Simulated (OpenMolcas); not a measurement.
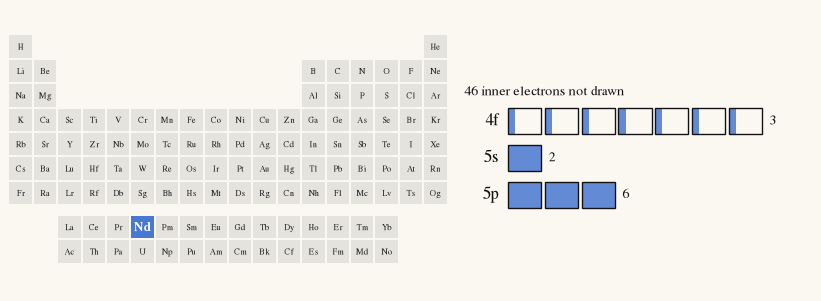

Left, the place of neodymium in the periodic table; right, the outer shells of the leading configuration of the lowest level: a box for each of the 2l + 1 orbitals, shaded by the share of the shell that is filled, with the electron count at the right.

## Multiconfigurational calculation for Nd³⁺ (part 1 of 2)

Nd³⁺, among 8 point charges of −1.5 e at 2.32 Å, hexagonal bipyramid (D6h), axial distortion 1.15, whose field is part of the energies. Computed at this level: state-averaged CASSCF, active space 3 electrons in the shell 4f, basis ANO-RCC-VDZP, DKH2 scalar Hamiltonian, spin-orbit coupling by RASSI with atomic mean-field integrals (OpenMolcas).

Input file:
```
&GATEWAY
Coord
1

Nd 0.0 0.0 0.0
Basis=ANO-RCC-VDZP
Group=XYZ
NoMove
AngMom=0.0 0.0 0.0
AMFI
XField
4 Angstrom 0
2.320000 0.000000 0.000000 -1.500000
1.160000 2.009179 0.000000 -1.500000
1.160000 -2.009179 0.000000 -1.500000
0.000000 0.000000 2.668000 -1.500000
&SEWARD
&RASSCF
FileOrb=start.orb
Symmetry=2
Spin=4
nActEl=3 0 0
Inactive=15 12
Ras2=0 7
CIRoot=35 35 1
SDav=35
CIMx=300
Iter=120 100
PrWF=0.3
OrbListing=Nothing
MaxOrb=0
>>> COPY $Project.JobIph JOB001
&RASSCF
FileOrb=start.orb
Symmetry=2
Spin=2
nActEl=3 0 0
Inactive=15 12
Ras2=0 7
CIRoot=112 112 1
SDav=112
CIMx=300
Iter=120 100
PrWF=0.3
OrbListing=Nothing
MaxOrb=0
CIOnly
>>> COPY $Project.JobIph JOB002
&RASSI
NrOfJobIphs=2 35 89
1 2 3 4 5 6 7 8 9 10 11 12 13 14 15 16 17 18 19 20 21 22 23 24 25 26 27
28 29 30 31 32 33 34 35
1 2 3 4 5 6 7 8 9 10 11 12 13 14 15 16 17 18 19 20 21 22 23 24 25 26 27
28 29 30 31 32 33 34 35 36 37 38 39 40 41 42 43 44 45 46 47 48 49 50 51
52 53 54 55 56 57 58 59 60 61 62 63 64 65 66 67 68 69 70 71 72 73 74 75
76 77 78 79 80 81 82 83 84 85 86 87 88 89
IphNames
JOB001
JOB002
EJob
SpinOrbit
DIPRint=1.0
SOCoupling=1000.0
Subsets=2
Property=9
'ANGMOM' 1 'ANGMOM' 2 'ANGMOM' 3 'MLTPL  1' 1 'MLTPL  1' 2 'MLTPL  1' 3
'AMFI' 1 'AMFI' 2 'AMFI' 3
SOProperty=3
'ANGMOM' 1 'ANGMOM' 2 'ANGMOM' 3
```

The file start.orb holds starting orbitals from an earlier step. A driver script formed the levels outside the program, from RASSI's spin-orbit matrix and the active-space energies, averaged over the components of each term or state.

Launched with:
```bash
OMP_NUM_THREADS=1 MOLCAS_MEM=2252 MOLCAS_PROJECT=a pymolcas a.inp > a.log  # once for each step of the input, in one work folder
```

Output (extracts):
```
--- SEWARD ---
Basis set label: ND.ANO-RCC...7S6P4D2F1G.

      Electronic valence basis set:
      ------------------
      Associated Effective Charge  60.000000 au
      Associated Actual Charge     60.000000 au
      Nuclear Model: Point charge

      Shell  nPrim  nBasis  Cartesian Spherical Contaminant
         s      25       7        X
         p      22       6        X
         d      15       4                 X
         f      11       2                 X
         g       4       1                 X
                  Relativistic Douglas-Kroll-Hess integrals:
                    - DKH order of Hamiltonian: 2
                    - DKH order of Properties : 0
                  Atomic mean-field integrals
--- RASSCF ---
Wave function specifications:
      -----------------------------

      Number of closed shell electrons          54
      Number of electrons in active shells       3
      Max number of holes in RAS1 space          0
      Max nr of electrons in RAS3 space          0
      Number of inactive orbitals               27
      Number of active orbitals                  7
      Number of secondary orbitals              34
      Spin quantum number                      1.5
      State symmetry                             2
Orbital specifications:
      -----------------------

      Symmetry species                           1   2
                                                ag  au
      Frozen orbitals                            0   0
      Inactive orbitals                         15  12
      Active orbitals                            0   7
      RAS1 orbitals                              0   0
      RAS2 orbitals                              0   7
      RAS3 orbitals                              0   0
      Secondary orbitals                        21  13
      Deleted orbitals                           0   0
      Number of basis functions                 36  32
      Number of CSFs                            35
      Number of root(s) required                35
      Iter CI   SX   CI       RASSCF       Energy    max ROT     max BLB   max BLB  Level Ln srch  Step   QN
          iter iter root      energy       change     param      element    value   shift minimum  type update
 Nr of preliminary CI iterations:   1
      Total energies have been shifted. Add                -9000.00 au
        1   1   10    0  -622.52540268    0.00E+00   8.15E-02   10  23 2 -2.26E-01*  0.46   0.00    SX    NO
        2   1   10    0  -622.61661698   -9.12E-02*  2.41E-02   13  26 1  5.89E-02*  0.70   0.00    SX    NO
        3   1    9    0  -622.62308321   -6.47E-03* -4.20E-03   10  23 2 -1.97E-02*  0.66   0.00    SX    NO
        4   1    8    0  -622.62365380   -5.71E-04* -1.74E-03   10  20 2  5.27E-03*  0.67   0.00    SX    NO
        5   1    7    0  -622.62372925   -7.54E-05* -8.65E-04   10  20 2  2.51E-03*  0.67   1.50    LS   YES
        6   1    7    0  -622.62373871   -9.46E-06*  4.94E-04   12  25 1 -1.77E-03*  0.67   1.01    QN   YES
        7   1    6    0  -622.62374493   -6.22E-06* -1.74E-04   10  17 2 -4.58E-04*  0.67   1.02    QN   YES
        8   1    6    0  -622.62374529   -3.65E-07* -1.56E-04   10  17 2 -2.25E-04*  0.67   1.89    LS   YES
        9   1    5    0  -622.62374540   -1.04E-07*  1.27E-05   10  30 2 -6.21E-05   0.67   1.00    QN   YES
       10   1    5    0  -622.62374541   -8.17E-09  -1.07E-05   10  30 2 -2.58E-05   0.67   1.42    QN   YES
      Convergence after 10 iterations
       11   1    5    0  -622.62374541   -1.33E-09  -1.07E-05   12  16 2  7.56E-06   0.67   1.42    QN   YES
      Natural orbitals and occupation numbers for root  1
      sym 2:   0.219333   0.695815   0.695815   0.801111   0.162796   0.162796   0.262333
      Natural orbitals and occupation numbers for root  2
      sym 2:   0.039766   0.224877   0.616231   0.775123   0.645204   0.383769   0.315031
      Natural orbitals and occupation numbers for root  3
      sym 2:   0.178344   0.566528   0.029735   0.421297   0.548968   0.821656   0.433472
::    RASSCF root number  1 Total energy:  -9622.69284534
::    RASSCF root number  2 Total energy:  -9622.69249395
::    RASSCF root number  3 Total energy:  -9622.69249395
::    RASSCF root number  4 Total energy:  -9622.69160586
::    RASSCF root number  5 Total energy:  -9622.69160586
::    RASSCF root number  6 Total energy:  -9622.69083743
::    RASSCF root number  7 Total energy:  -9622.68997858
::    RASSCF root number  8 Total energy:  -9622.68942752
::    RASSCF root number  9 Total energy:  -9622.68942752
::    RASSCF root number 10 Total energy:  -9622.68898882
::    RASSCF root number 11 Total energy:  -9622.68898882
::    RASSCF root number 12 Total energy:  -9622.68845137
::    RASSCF root number 13 Total energy:  -9622.68843996
::    RASSCF root number 14 Total energy:  -9622.62816661
::    RASSCF root number 15 Total energy:  -9622.62775856
::    RASSCF root number 16 Total energy:  -9622.62422439
::    RASSCF root number 17 Total energy:  -9622.62393870
::    RASSCF root number 18 Total energy:  -9622.62393870
::    RASSCF root number 19 Total energy:  -9622.62230800
::    RASSCF root number 20 Total energy:  -9622.62230800
::    RASSCF root number 21 Total energy:  -9622.62135634
::    RASSCF root number 22 Total energy:  -9622.58711971
::    RASSCF root number 23 Total energy:  -9622.58639182
::    RASSCF root number 24 Total energy:  -9622.58565753
::    RASSCF root number 25 Total energy:  -9622.58565753
::    RASSCF root number 26 Total energy:  -9622.58498692
::    RASSCF root number 27 Total energy:  -9622.58498692
::    RASSCF root number 28 Total energy:  -9622.58475666
::    RASSCF root number 29 Total energy:  -9622.58475666
::    RASSCF root number 30 Total energy:  -9622.58455752
--- RASSCF ---
Wave function specifications:
      -----------------------------

      Number of closed shell electrons          54
      Number of electrons in active shells       3
      Max number of holes in RAS1 space          0
      Max nr of electrons in RAS3 space          0
      Number of inactive orbitals               27
      Number of active orbitals                  7
      Number of secondary orbitals              34
      Spin quantum number                      0.5
      State symmetry                             2
Orbital specifications:
      -----------------------

      Symmetry species                           1   2
                                                ag  au
      Frozen orbitals                            0   0
      Inactive orbitals                         15  12
      Active orbitals                            0   7
      RAS1 orbitals                              0   0
      RAS2 orbitals                              0   7
      RAS3 orbitals                              0   0
      Secondary orbitals                        21  13
      Deleted orbitals                           0   0
      Number of basis functions                 36  32
      Number of CSFs                           112
      Number of root(s) required               112
      Iter CI   SX   CI       RASSCF       Energy    max ROT     max BLB   max BLB  Level Ln srch  Step   QN
          iter iter root      energy       change     param      element    value   shift minimum  type update
 Nr of preliminary CI iterations:   1
        1   1    0    0 -9622.52308304    0.00E+00   0.00E+00   16  29 2 -7.26E-03*  0.00   0.00    SX    NO
      Natural orbitals and occupation numbers for root  1
      sym 2:   0.366194   0.460282   0.463917   0.404859   0.463906   0.451236   0.389605
      Natural orbitals and occupation numbers for root  2
      sym 2:   0.366194   0.451236   0.463906   0.404859   0.463917   0.460282   0.389605
      Natural orbitals and occupation numbers for root  3
      sym 2:   0.379483   0.461882   0.461882   0.375116   0.456129   0.456129   0.409377
::    RASSCF root number  1 Total energy:  -9622.62551639
::    RASSCF root number  2 Total energy:  -9622.62551639
::    RASSCF root number  3 Total energy:  -9622.62548153
::    RASSCF root number  4 Total energy:  -9622.62532298
::    RASSCF root number  5 Total energy:  -9622.62532298
::    RASSCF root number  6 Total energy:  -9622.62492940
::    RASSCF root number  7 Total energy:  -9622.62492940
::    RASSCF root number  8 Total energy:  -9622.62468315
::    RASSCF root number  9 Total energy:  -9622.62468315
::    RASSCF root number 10 Total energy:  -9622.62459983
::    RASSCF root number 11 Total energy:  -9622.62455364
::    RASSCF root number 12 Total energy:  -9622.60630428
::    RASSCF root number 13 Total energy:  -9622.60630428
::    RASSCF root number 14 Total energy:  -9622.60409411
::    RASSCF root number 15 Total energy:  -9622.60399773
::    RASSCF root number 16 Total energy:  -9622.60258457
::    RASSCF root number 17 Total energy:  -9622.60258457
::    RASSCF root number 18 Total energy:  -9622.60179052
::    RASSCF root number 19 Total energy:  -9622.60179052
::    RASSCF root number 20 Total energy:  -9622.60149313
::    RASSCF root number 21 Total energy:  -9622.59650354
::    RASSCF root number 22 Total energy:  -9622.59602307
::    RASSCF root number 23 Total energy:  -9622.59602307
::    RASSCF root number 24 Total energy:  -9622.59483025
::    RASSCF root number 25 Total energy:  -9622.59483025
::    RASSCF root number 26 Total energy:  -9622.59334584
::    RASSCF root number 27 Total energy:  -9622.59316927
::    RASSCF root number 28 Total energy:  -9622.59143177
::    RASSCF root number 29 Total energy:  -9622.59143177
::    RASSCF root number 30 Total energy:  -9622.58937771
```

(Continued in part 2.) Outcome of the run: converged.

The OpenMolcas run behind this took 46 s on one thread (processor not recorded).
